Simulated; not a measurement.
## Mg_i (void) (+1) in a 128-atom cell of C (Fd-3m)

Wanted: the geometry of Mg_i (void) at charge +1 in C (Fd-3m), and the states that it brings. We take a cell of 128 host atoms with 1 Mg put in.

Main program and level: unnamed code; plane-wave PAW DFT, PBEsol; relaxation and single points of a defect supercell at fixed charge in a uniform background.

## 1. The structure

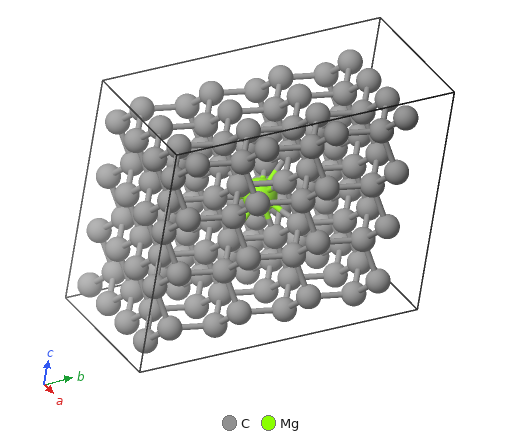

The starting structure, seen slightly off an axis (carbon grey, magnesium green).

The cell holds 129 atoms: 128 C and 1 Mg. Its edges and angles: a = 10.052 Å, b = 10.052 Å, c = 10.052 Å, α = 60.0°, β = 60.0°, γ = 60.0°. It derives from C (space group Fd-3m). Nearest the centre at fractional (0.188, 0.688, 0.688): Mg129 at 0.00 Å, C61 at 1.54 Å, C55 at 1.54 Å, C31 at 1.54 Å, C63 at 1.54 Å, C54 at 1.78 Å, C56 at 1.78 Å, C62 at 1.78 Å. The cell carries charge +1.

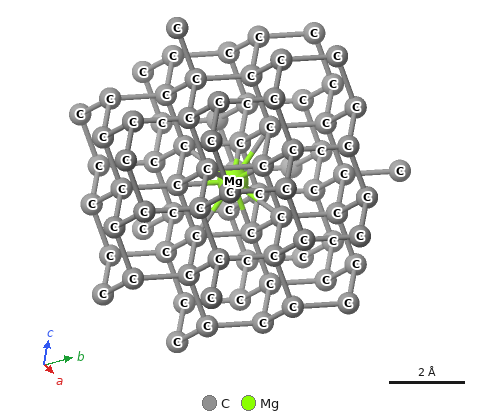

The atoms within 5 Å of the centre.

Screening for the image-charge correction: ε∞ = 5.87, ε0 = 5.87, from a response run on this crystal (DFPT, PBEsol) at that run's own cell.

The cell's shortest repeat is 10.1 Å.

The total moment is held at 1 μB.

## 2. Relaxing the atoms, PBEsol

Each atom starts 0.05 Å or so off its site in a random direction: a symmetric start keeps its symmetry, and would miss off-centre moves and Jahn–Teller distortions. Forces are taken at one point at (¼, ¼, ¼). The cell holds 1 electron fewer than the neutral one, with a uniform background that keeps it neutral on the whole. The electron count is odd, so at least one spin is unpaired; this run locks the moment at 1 μB.

File qp1_M1.relax/input.yaml:

```yaml
crystal:
  lattice:
    - [0.0, 7.10752372, 7.10752372]
    - [7.10752372, 0.0, 7.10752372]
    - [7.10752372, 7.10752372, 0.0]
  atoms:
    - { symbol: C, position: [0.0, 0.0, 0.0] }
    - { symbol: C, position: [0.0625, 0.0625, 0.0625] }
[... 2 atom lines left out ...]
    - { symbol: C, position: [0.0, 0.0, 0.5] }
    - { symbol: C, position: [0.0625, 0.0625, 0.5625] }
    - { symbol: C, position: [0.0, 0.0, 0.75] }
[... 9 atom lines left out ...]
    - { symbol: C, position: [0.0, 0.5, 0.0] }
    - { symbol: C, position: [0.0625, 0.5625, 0.0625] }
[... 3 atom lines left out ...]
    - { symbol: C, position: [0.0625, 0.5625, 0.5625] }
    - { symbol: C, position: [0.0, 0.5, 0.75] }
    - { symbol: C, position: [0.0625, 0.5625, 0.8125] }
    - { symbol: C, position: [0.0, 0.75, 0.0] }
[... 3 atom lines left out ...]
    - { symbol: C, position: [0.0, 0.75, 0.5] }
    - { symbol: C, position: [0.0625, 0.8125, 0.5625] }
    - { symbol: C, position: [0.0, 0.75, 0.75] }
    - { symbol: C, position: [0.0625, 0.8125, 0.8125] }
[... 2 atom lines left out ...]
    - { symbol: C, position: [0.25, 0.0, 0.25] }
[... 1 atom line left out ...]
    - { symbol: C, position: [0.25, 0.0, 0.5] }
[... 1 atom line left out ...]
    - { symbol: C, position: [0.25, 0.0, 0.75] }
[... 1 atom line left out ...]
    - { symbol: C, position: [0.25, 0.25, 0.0] }
[... 5 atom lines left out ...]
    - { symbol: C, position: [0.25, 0.25, 0.75] }
    - { symbol: C, position: [0.3125, 0.3125, 0.8125] }
    - { symbol: C, position: [0.25, 0.5, 0.0] }
[... 3 atom lines left out ...]
    - { symbol: C, position: [0.25, 0.5, 0.5] }
    - { symbol: C, position: [0.3125, 0.5625, 0.5625] }
    - { symbol: C, position: [0.25, 0.5, 0.75] }
    - { symbol: C, position: [0.3125, 0.5625, 0.8125] }
    - { symbol: C, position: [0.25, 0.75, 0.0] }
[... 1 atom line left out ...]
    - { symbol: C, position: [0.25, 0.75, 0.25] }
    - { symbol: C, position: [0.3125, 0.8125, 0.3125] }
    - { symbol: C, position: [0.25, 0.75, 0.5] }
    - { symbol: C, position: [0.3125, 0.8125, 0.5625] }
    - { symbol: C, position: [0.25, 0.75, 0.75] }
    - { symbol: C, position: [0.3125, 0.8125, 0.8125] }
[... 14 atom lines left out ...]
    - { symbol: C, position: [0.5, 0.25, 0.75] }
[... 5 atom lines left out ...]
    - { symbol: C, position: [0.5, 0.5, 0.5] }
    - { symbol: C, position: [0.5625, 0.5625, 0.5625] }
    - { symbol: C, position: [0.5, 0.5, 0.75] }
[... 3 atom lines left out ...]
    - { symbol: C, position: [0.5, 0.75, 0.25] }
[... 1 atom line left out ...]
    - { symbol: C, position: [0.5, 0.75, 0.5] }
[... 1 atom line left out ...]
    - { symbol: C, position: [0.5, 0.75, 0.75] }
[... 6 atom lines left out ...]
    - { symbol: C, position: [0.8125, 0.0625, 0.5625] }
    - { symbol: C, position: [0.75, 0.0, 0.75] }
[... 10 atom lines left out ...]
    - { symbol: C, position: [0.8125, 0.5625, 0.0625] }
[... 6 atom lines left out ...]
    - { symbol: C, position: [0.75, 0.75, 0.0] }
[... 5 atom lines left out ...]
    - { symbol: C, position: [0.75, 0.75, 0.75] }
    - { symbol: C, position: [0.8125, 0.8125, 0.8125] }
    - { symbol: Mg, position: [0.1875, 0.6875, 0.6875] }
  host:
    repeats: [4, 4, 4]
    atoms:
      - { symbol: C, position: [0.0, 0.0, 0.0] }
      - { symbol: C, position: [0.25, 0.25, 0.25] }
total_charge: 1
basis:
  ecutwfc: 420
  xc_grid: 2
hamiltonian:
  xc: pbesol
  pseudopotentials: { kind: paw, paw: { folder: soft_1 }, xc_functional: pbe }
kpoints:
  mp_grid: { grid: [1, 1, 1], shift: [0.25, 0.25, 0.25] }
magnetization:
  spin_polarized: true
  initial_magnetization: 1
  spin_locking: { lock_magnetization: hard }
scf:
  occupations: { method: fixed }
  max_iter: 100
output:
  forces: true
  charged_corrections:
    epsilon: 5.87
    static_epsilon: 5.87
    defect_position: [0.1875, 0.6875, 0.6875]
relax:
  f_tol: 0.02
  max_steps: 80
  random_displacement: { amplitude: 0.05, seed: 9305 }
checkpoint:
  write: "../qp1_M1.relax.run"
  compress: false
  write_wavefunctions: true
  write_every: 100000
```

Started as:

```console
$ dft run input.yaml --threads 4 --pin off --max-ram 7536MiB --backend cpu --events-out ev --progress --plain --runs-dir out
```

Numbers of over 12 decimals in the logs are rounded to 6 here.

The program printed:

```text
[... repeated set-up lines and file paths are left out, and long positions are rounded to six places ...]
Engine: dft, aarch64-unknown-linux-gnu
Pseudopotentials: kind: paw
Pseudopotential: C, paw, valence charge 4, recommended cutoff 420 eV (normal), soft_1/C.paw
Pseudopotential: Mg, paw, valence charge 10, recommended cutoff 420 eV (normal), soft_1/Mg.paw
Functional definition: PBEsol
  exchange = pbesol_x
  correlation = pbesol_c
Crystal: 129 atoms, lattice volume = 718.100 Å³
Basis set: ecut = 420 eV, 14163 PW (Γ), exchange–correlation on 144×144×144 points (8 copies of the dense FFT grid, shifted against one another)
Bands: 390, of which v1, the nominal top of the filled ones, is band 261 counted from 1 (260 counted from 0)
Symmetry: 1 space group operations
k-points: 1
Non-local potential: C, projectors of the file, l = 0: 2, l = 1: 2, l = 2: 1
Non-local potential: Mg, projectors of the file, l = 0: 3, l = 1: 2, l = 2: 1
PAW form: soft (Blöchl's): semilocal exchange-correlation on the pseudo side does not see the compensation charge
PAW frozen core: C, regenerated for the run's functional, and the local potential with it (the file was generated under x = pbe(κ = 0.804, μ = 0.219515), c = pbe(β = 0.066725))
PAW frozen core: Mg, regenerated for the run's functional, and the local potential with it (the file was generated under x = pbe(κ = 0.804, μ = 0.219515), c = pbe(β = 0.066725))
PAW one-centre angular grid: C, 110 points (default); XC on 64 Gauss nodes
PAW one-centre angular grid: Mg, 110 points (default); XC on 64 Gauss nodes
Initial density: superposition of atomic densities (chi_scale 0.1, normalization cell, long waves kept (reshape's long-wave potential 0.31 eV rms))
Starting moments: Σ|m| = 1 μB on 129 of 129 sites
Initial wavefunctions: pseudopotential atomic-orbital guess
Functional: x = pbesol(κ = 0.804, μ = 0.123457), c = pbesol(β = 0.046)
SCF iter   1: F=—  HF=-33509.447717 eV  |F-HF|=—  |Δ(HF+E_count)|=         —  Δρ=7.23e-2 (↑7.23e-2 ↓7.21e-2)  dr2=1.22e2  dr2_m=4.81e-2  M=1.000 μB ∫|m|=1.013 μB  β_m=0.30  ethr=3.10e-3  ⟨swp⟩=5.0  Hψ=2638  notcnv=0  defer=254
preconditioner: auto → Resta (q_TF=auto, 2.586 Å⁻¹)  ε∞=4.3  [insulator: Δε(μ)=0.045 eV  Ē_g=17.178 eV  n_scr=180 (ndim 8)  ℏωp=31.4 eV  f_vac=0.000  ε∞_Penn≈4.3]
spin=Collinear: Resta preconditioning applied to the charge; magnetization (m = ρ↑ − ρ↓) channel mixes plain (no charge-response kernel on spin).
SCF iter   2: F=—  HF=-33487.348456 eV  |F-HF|=—  |Δ(HF+E_count)|=    2.21e1  Δρ=5.20e-2 (↑5.20e-2 ↓5.20e-2)  dr2=6.14e1  dr2_m=2.48e-2  M=1.000 μB ∫|m|=1.014 μB  β_m=0.65  ethr=3.10e-3  ⟨swp⟩=3.0  Hψ=1115  notcnv=0  defer=254
SCF iter   3: F=—  HF=-33464.193710 eV  |F-HF|=—  |Δ(HF+E_count)|=    2.32e1  Δρ=6.97e-3 (↑6.97e-3 ↓5.03e-3)  dr2=7.49e-1  dr2_m=3.39e-2  M=1.000 μB ∫|m|=1.055 μB  β_m=0.70  ethr=3.10e-3  ⟨swp⟩=4.0  Hψ=1075  notcnv=0  defer=254
SCF iter   4: F=—  HF=-33464.222687 eV  |F-HF|=—  |Δ(HF+E_count)|=   2.90e-2  Δρ=2.07e-3 (↑2.07e-3 ↓2.04e-3)  dr2=6.88e-2  dr2_m=6.85e-4  M=1.000 μB ∫|m|=1.059 μB  β_m=0.74  ethr=1.44e-4  ⟨swp⟩=2.5  Hψ=1322  notcnv=0  defer=255
SCF iter   5: F=—  HF=-33464.252553 eV  |F-HF|=—  |Δ(HF+E_count)|=   2.99e-2  Δρ=6.81e-4 (↑6.81e-4 ↓5.84e-4)  dr2=5.40e-3  dr2_m=2.63e-4  M=1.000 μB ∫|m|=1.060 μB  β_m=0.82  ethr=1.32e-5  ⟨swp⟩=3.0  Hψ=918  notcnv=0  defer=255
SCF iter   6: F=—  HF=-33464.256158 eV  |F-HF|=—  |Δ(HF+E_count)|=   3.60e-3  Δρ=1.21e-4 (↑1.21e-4 ↓1.13e-4)  dr2=2.36e-4  dr2_m=8.10e-6  M=1.000 μB ∫|m|=1.062 μB  β_m=0.81  ethr=1.04e-6  ⟨swp⟩=2.0  Hψ=1301  notcnv=0  defer=255
SCF iter   7: F=—  HF=-33464.256263 eV  |F-HF|=—  |Δ(HF+E_count)|=   1.05e-4  Δρ=4.78e-5 (↑4.78e-5 ↓2.83e-5)  dr2=2.37e-5  dr2_m=3.20e-6  M=1.000 μB ∫|m|=1.063 μB  β_m=0.86  ethr=4.53e-8  ⟨swp⟩=2.0  Hψ=1051  notcnv=0  defer=255
SCF iter   8: F=—  HF=-33464.256272 eV  |F-HF|=—  |Δ(HF+E_count)|=   8.70e-6  Δρ=1.47e-5 (↑1.47e-5 ↓7.01e-6)  dr2=2.19e-6  dr2_m=3.47e-7  M=1.000 μB ∫|m|=1.063 μB  β_m=0.92  ethr=1.92e-9  ⟨swp⟩=3.5  Hψ=1831  notcnv=0
SCF iter   9: F=-33464.256272 eV  HF=-33464.256272 eV  |F-HF|=1.69e-7  |Δ(HF+E_count)|=   1.45e-7  Δρ=4.63e-6 (↑4.63e-6 ↓2.91e-6)  dr2=3.19e-7  dr2_m=2.88e-8  M=1.000 μB ∫|m|=1.063 μB  ethr=4.20e-10  ⟨swp⟩=3.0  Hψ=1608  notcnv=0
SCF 1 converged in 9 iterations: F = -33464.256272 eV  dr2 = 3.19e-7
  greatest PAW one-centre occupation: 1.010 electrons in one spin orbital (limit 2), on the Mg atom at site 128 (counted from 0), in its partial waves of l = 1
relax step   1: F+E_penalty+E_count = -33464.25627161 eV  Δ(F+E_penalty+E_count) = +0.000e0 eV  max|allowed force component| = 1.054e1 eV/Å  Δτ_max = 0.0000 Å  (9 SCF iters, dr2 threshold 1.00e-5 eV, accepted)
[... the SCF cycles and remarks between the steps are left out from here to the last step ...]
relax step   2: F+E_penalty+E_count = -33474.83100903 eV  Δ(F+E_penalty+E_count) = -1.057e1 eV  max|allowed force component| = 6.454e0 eV/Å  Δτ_max = 0.0919 Å  (6 SCF iters, dr2 threshold 1.00e-4 eV, accepted)
relax step   3: F+E_penalty+E_count = -33479.30454324 eV  Δ(F+E_penalty+E_count) = -4.474e0 eV  max|allowed force component| = 1.424e0 eV/Å  Δτ_max = 0.2000 Å  (7 SCF iters, dr2 threshold 1.00e-4 eV, accepted)
relax step   4: F+E_penalty+E_count = -33479.22274522 eV  Δ(F+E_penalty+E_count) = +8.180e-2 eV  max|allowed force component| = 2.233e0 eV/Å  Δτ_max = 0.2000 Å  (7 SCF iters, dr2 threshold 1.00e-4 eV, rejected (line search))
relax step   5: F+E_penalty+E_count = -33479.59172289 eV  Δ(F+E_penalty+E_count) = -2.872e-1 eV  max|allowed force component| = 6.114e-1 eV/Å  Δτ_max = 0.0975 Å  (8 SCF iters, accepted)
relax step   6: F+E_penalty+E_count = -33479.66263072 eV  Δ(F+E_penalty+E_count) = -7.091e-2 eV  max|allowed force component| = 1.231e0 eV/Å  Δτ_max = 0.1000 Å  (6 SCF iters, dr2 threshold 2.34e-5 eV, accepted)
relax step   7: F+E_penalty+E_count = -33479.78997566 eV  Δ(F+E_penalty+E_count) = -1.273e-1 eV  max|allowed force component| = 3.750e-1 eV/Å  Δτ_max = 0.0803 Å  (5 SCF iters, dr2 threshold 1.00e-4 eV, accepted)
relax step   8: F+E_penalty+E_count = -33479.80654419 eV  Δ(F+E_penalty+E_count) = -1.657e-2 eV  max|allowed force component| = 2.491e-1 eV/Å  Δτ_max = 0.0264 Å  (5 SCF iters, dr2 threshold 1.31e-5 eV, accepted)
relax step   9: F+E_penalty+E_count = -33479.80832312 eV  Δ(F+E_penalty+E_count) = -1.779e-3 eV  max|allowed force component| = 9.944e-2 eV/Å  Δτ_max = 0.0119 Å  (5 SCF iters, dr2 threshold 5.76e-6 eV, accepted)
relax step  10: F+E_penalty+E_count = -33479.80989886 eV  Δ(F+E_penalty+E_count) = -1.576e-3 eV  max|allowed force component| = 3.653e-2 eV/Å  Δτ_max = 0.0040 Å  (4 SCF iters, dr2 threshold 1.58e-6 eV, accepted)
relax step  11: F+E_penalty+E_count = -33479.81006259 eV  Δ(F+E_penalty+E_count) = -1.637e-4 eV  max|allowed force component| = 2.446e-2 eV/Å  Δτ_max = 0.0013 Å  (5 SCF iters, accepted)
relax step  12: F+E_penalty+E_count = -33479.80737741 eV  Δ(F+E_penalty+E_count) = +2.685e-3 eV  max|allowed force component| = 2.285e-1 eV/Å  Δτ_max = 0.0112 Å  (6 SCF iters, rejected (line search))
SCF iter   1: F=—  HF=-33479.811211 eV  |F-HF|=—  |Δ(HF+E_count)|=         —  Δρ=2.97e-4 (↑2.97e-4 ↓1.92e-4)  dr2=1.03e-3  dr2_m=7.36e-5  M=1.000 μB ∫|m|=1.114 μB  β_m=0.30  ethr=2.11e-6  ⟨swp⟩=5.0  Hψ=1470  notcnv=0  defer=255
SCF iter   2: F=—  HF=-33479.811047 eV  |F-HF|=—  |Δ(HF+E_count)|=   1.64e-4  Δρ=2.09e-4 (↑2.09e-4 ↓1.32e-4)  dr2=4.56e-4  dr2_m=3.87e-5  M=1.000 μB ∫|m|=1.114 μB  β_m=0.61  ethr=1.97e-7  ⟨swp⟩=2.0  Hψ=799  notcnv=0  defer=255
SCF iter   3: F=—  HF=-33479.810937 eV  |F-HF|=—  |Δ(HF+E_count)|=   1.10e-4  Δρ=2.04e-5 (↑2.04e-5 ↓1.60e-5)  dr2=3.76e-6  dr2_m=7.12e-7  M=1.000 μB ∫|m|=1.114 μB  β_m=0.63  ethr=8.75e-8  ⟨swp⟩=2.0  Hψ=1049  notcnv=0  defer=249
SCF iter   4: F=—  HF=-33479.810209 eV  |F-HF|=—  |Δ(HF+E_count)|=   7.28e-4  Δρ=5.08e-6 (↑4.53e-6 ↓5.08e-6)  dr2=1.92e-7  dr2_m=5.33e-8  M=1.000 μB ∫|m|=1.114 μB  β_m=0.78  ethr=7.23e-10  ⟨swp⟩=2.5  Hψ=1051  notcnv=0  defer=249
iter 5 did not close the SCF: its close was put off for a magnetic moment that had not settled (scf_convergence_deferred on its scf_iter line)
SCF iter   5: F=-33479.810209 eV  HF=-33479.810209 eV  |F-HF|=1.02e-9  |Δ(HF+E_count)|=   8.57e-8  Δρ=9.82e-7 (↑8.12e-7 ↓9.82e-7)  dr2=9.77e-9  dr2_m=2.00e-9  M=1.000 μB ∫|m|=1.114 μB  β_m=0.81  ethr=1.92e-11  ⟨swp⟩=4.0  Hψ=1833  notcnv=0
SCF iter   6: F=-33479.810209 eV  HF=-33479.810209 eV  |F-HF|=2.18e-11  |Δ(HF+E_count)|=   2.18e-9  Δρ=1.97e-7 (↑1.97e-7 ↓1.80e-7)  dr2=4.53e-10  dr2_m=9.46e-11  M=1.000 μB ∫|m|=1.114 μB  ethr=1.88e-12  ⟨swp⟩=1.0  Hψ=1836  notcnv=0
SCF 13 converged in 6 iterations: F = -33479.810209 eV  dr2 = 4.53e-10
relax step  13: F+E_penalty+E_count = -33479.81020944 eV  Δ(F+E_penalty+E_count) = -1.469e-4 eV  max|allowed force component| = 4.998e-3 eV/Å  Δτ_max = 0.0007 Å  (6 SCF iters, accepted)
NSCF: frozen V_eff on 1 k-points
the band table was solved once a step of the walk had ended and its energy, with any forces and stress, was formed, with the checks that follow a solve (3714 applications of the Hamiltonian). They found nothing against the state; [...]
SCF converged after 6 iterations
Stability checked in part: among states of this total moment the steps that led to this state did not find it unstable. No probe was made; neither looks for a lower state of another moment (fixed_total_moment; see scf.lower_state_search)
Magnetization: 1.0000 μB (261.0000 up, 260.0000 down)
Absolute magnetization: 1.1112 μB (∫|ρ↑−ρ↓|, with the PAW one-centre terms)
Spin contamination: 0.0021 ħ² per cell (⟨S²⟩ above its minimum at these occupations)
Per-site moments (μB) at R_I (Å): [(3.457483809853376e-5, 0.632941), (-0.000128023, 0.630728), (0.000466577, 0.630728), [... 126 left out ...]
Free energy (F): -33479.810209 eV
Harris-Foulkes:  -33479.810209 eV  (|F-HF|=2.18e-11)
Internal energy: -33479.810209 eV  (E = F + TS)
E sigma→0 (E₀):  -33479.810209 eV
Fermi energy:    15.728419 (↑ 15.728419, ↓ 13.822464) eV
--- Per-component energies (eV) ---
  E_band       = 2100.388519
  E_kinetic    = 11639.554336
  E_local      = -8714.842331  (includes V_loc(G=0)·N_el)
  E_nonlocal   = 3139.562384
  E_hartree    = 2317.820306
  E_xc         = -6107.243301
  E_vxc        = -7568.341688  (∫ρ·V_xc dr)
  E_paw        = -12584.643283  (= ΣΔE_a)
  E_vpaw       = -1031.187225  (= ΣTr[D̂ρ^β])
  E_aug_tail   = 0.002451  (compensation charges beyond the density's cutoff)
  E_ewald      = -23172.780497
  E_core_change = 2.759725  (= ΣΔE_core)
  E_smearing   = -0.000000  (= −TS)
  E_closure    = -0.000000  (closes the sum)
  E_deformation_potential = 22.146380  (in the stress; not in F)
  Σ components = -33479.810209   (vs F -33479.810209, Δ=0.00e0)
--- Forces (eV/Å), atoms counted from 1 ---
  atom   1  C     -0.00032922    -0.00003936     0.00033650
  atom   2  C      0.00029246     0.00080371     0.00016855
  [... 27 atoms left out ...]
  atom  30  C      0.00284914    -0.00135744     0.00015050
  atom  31  C      0.00094069     0.00499798     0.00450342
  atom  32  C      0.00388881    -0.00282661    -0.00059633
  [... 21 atoms left out ...]
  atom  54  C     -0.00211577     0.00003082     0.00036201
  atom  55  C     -0.00327980     0.00324845    -0.00398735
  atom  56  C      0.00015344    -0.00007706     0.00074878
  [... 4 atoms left out ...]
  atom  61  C     -0.00111228    -0.00017385     0.00221051
  atom  62  C     -0.00006344     0.00015740     0.00332124
  atom  63  C     -0.00434906    -0.00119623    -0.00118577
  [... 65 atoms left out ...]
  atom 129  Mg    -0.00114157    -0.00385286    -0.00413131
  max |Σ_I F_I| component: 1.20e-5 eV/Å
--- Charged-cell corrections in eV (Makov–Payne, q = +1.000 e, ε = 5.870) ---
  F (periodic)     = -33479.810209  (uncorrected; the corrections below are reported, never added to it)
  E_corr1          = +0.395605  (monopole, q²α_M/2εL)
  F Makov-Payne    = -33479.414605  (F + E_corr1; no measured alignment; for a localised charge, not one spread in a band: unchecked)
  no potential alignment in this run, which stands beside a crystal: run the host's input off dft write-host-input, and read the two finished runs by dft place-levels (neither reads a slab, a wire or a sheet, whose cell leaves a vacuum)
--- Band table (eV) ---
  k-point 0 ↑: bands = ["-60.8472", "-28.0151", "-27.9106", "-27.8110", [... 382 left out ...] "24.6532", "24.6674", "24.6858", "24.7064"]
  k-point 0 ↓: bands = ["-60.8390", "-27.9963", "-27.9076", "-27.7969", [... 382 left out ...] "24.6637", "24.6760", "24.6937", "24.7140"]
--- Relaxed structure (13 steps of the walk, 11 accepted, 0 SCFs on fresh bases) ---
  F+E_penalty+E_count = -33479.81020944 eV   max|allowed force component| = 4.998e-3 eV/Å
  atoms:
    - { symbol: C, position: [-0.000248, 0.000153, 0.000454] }
    - { symbol: C, position: [0.062571, 0.063069, 0.061676] }
    [... 27 atoms left out ...]
    - { symbol: C, position: [0.070761, 0.827696, 0.524038] }
    - { symbol: C, position: [-0.030500, 0.742835, 0.794165] }
    - { symbol: C, position: [0.050183, 0.816343, 0.828962] }
    [... 21 atoms left out ...]
    - { symbol: C, position: [0.321220, 0.556106, 0.552591] }
    - { symbol: C, position: [0.255415, 0.484601, 0.756669] }
    - { symbol: C, position: [0.317833, 0.557450, 0.817904] }
    [... 4 atoms left out ...]
    - { symbol: C, position: [0.259710, 0.760516, 0.468706] }
    - { symbol: C, position: [0.321460, 0.820109, 0.553052] }
    - { symbol: C, position: [0.255561, 0.753620, 0.756961] }
    [... 65 atoms left out ...]
    - { symbol: Mg, position: [0.172057, 0.700022, 0.678304] }
```

Wall time 6.2 min (4 threads of Arm Neoverse V2, shared host); peak memory 3.3 GiB.

(Part 1 of 2 ends here.)

[Logs are printed without paths, hosts, clocks, repeated set-up lines and the standing remarks that a program may print on its own settings, such as how far it seeks lower states.]

[Hosts, paths, dates, database ids (printed as entryN), source tags and the programs' standing remarks are cut or masked in the printed files.]

[A defect's name tells the site on which it was built; relaxed atoms can leave that site.]

[For some hosts the program warned that the k-mesh of the response run may be too coarse for force constants and the static dielectric constant; such warnings are not shown here.]
